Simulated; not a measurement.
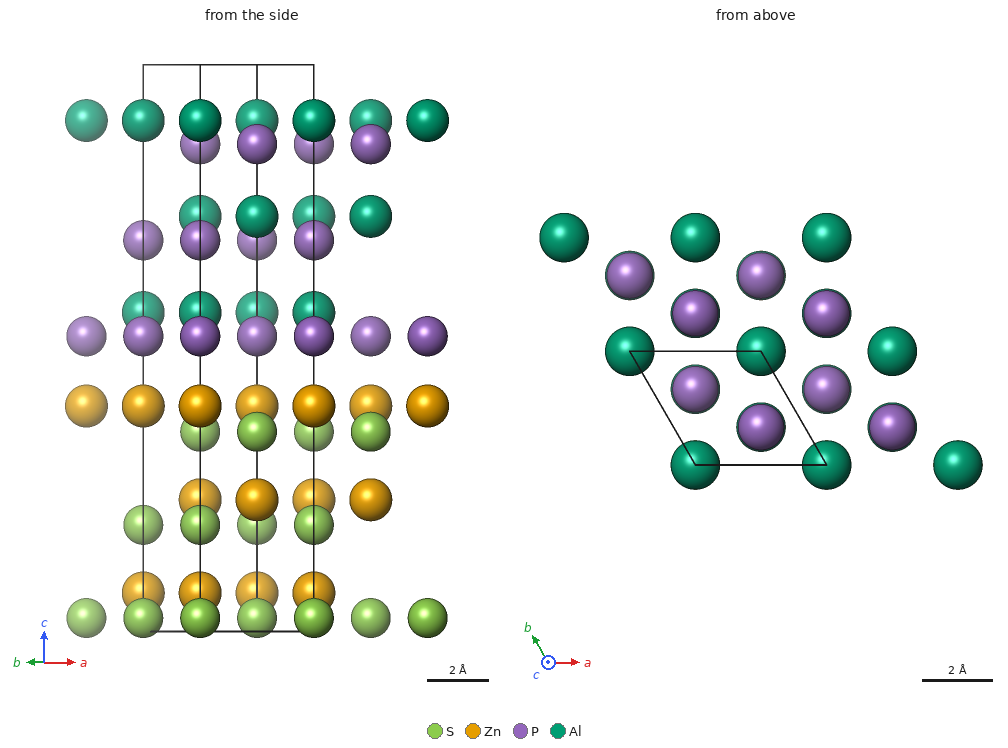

A spheres-only picture of a periodic stack of two materials, seen from the side and from above; the box is the simulation cell in a reduced setting, and 2×2 cells are drawn in the plane (a layer on the cell's face shows at both ends).

Identify both sides of the interface and their planes.

Answer. ZnS (1 1 1) (F-43m, 6 atoms) and AlP (1 1 1) (F-43m, 6 atoms).

Give the in-plane cell and the period of the stack.

Answer. The in-plane vectors are 3.79 and 3.79 Å long, those of ZnS, to which AlP is strained; the stack repeats after 18.9 Å.

The atoms and the stacking vector were relaxed with DFT PBEsol, scalar-relativistic, plane waves, PAW, the in-plane cell held. The two parents, named as they started, are listed structures, not always the stable forms, and thin layers can change their stacking on relaxation.

The PBEsol cell relaxation behind this (12 atoms in its input) needed 3.4 min on one thread (processor not recorded). The program was a development build.
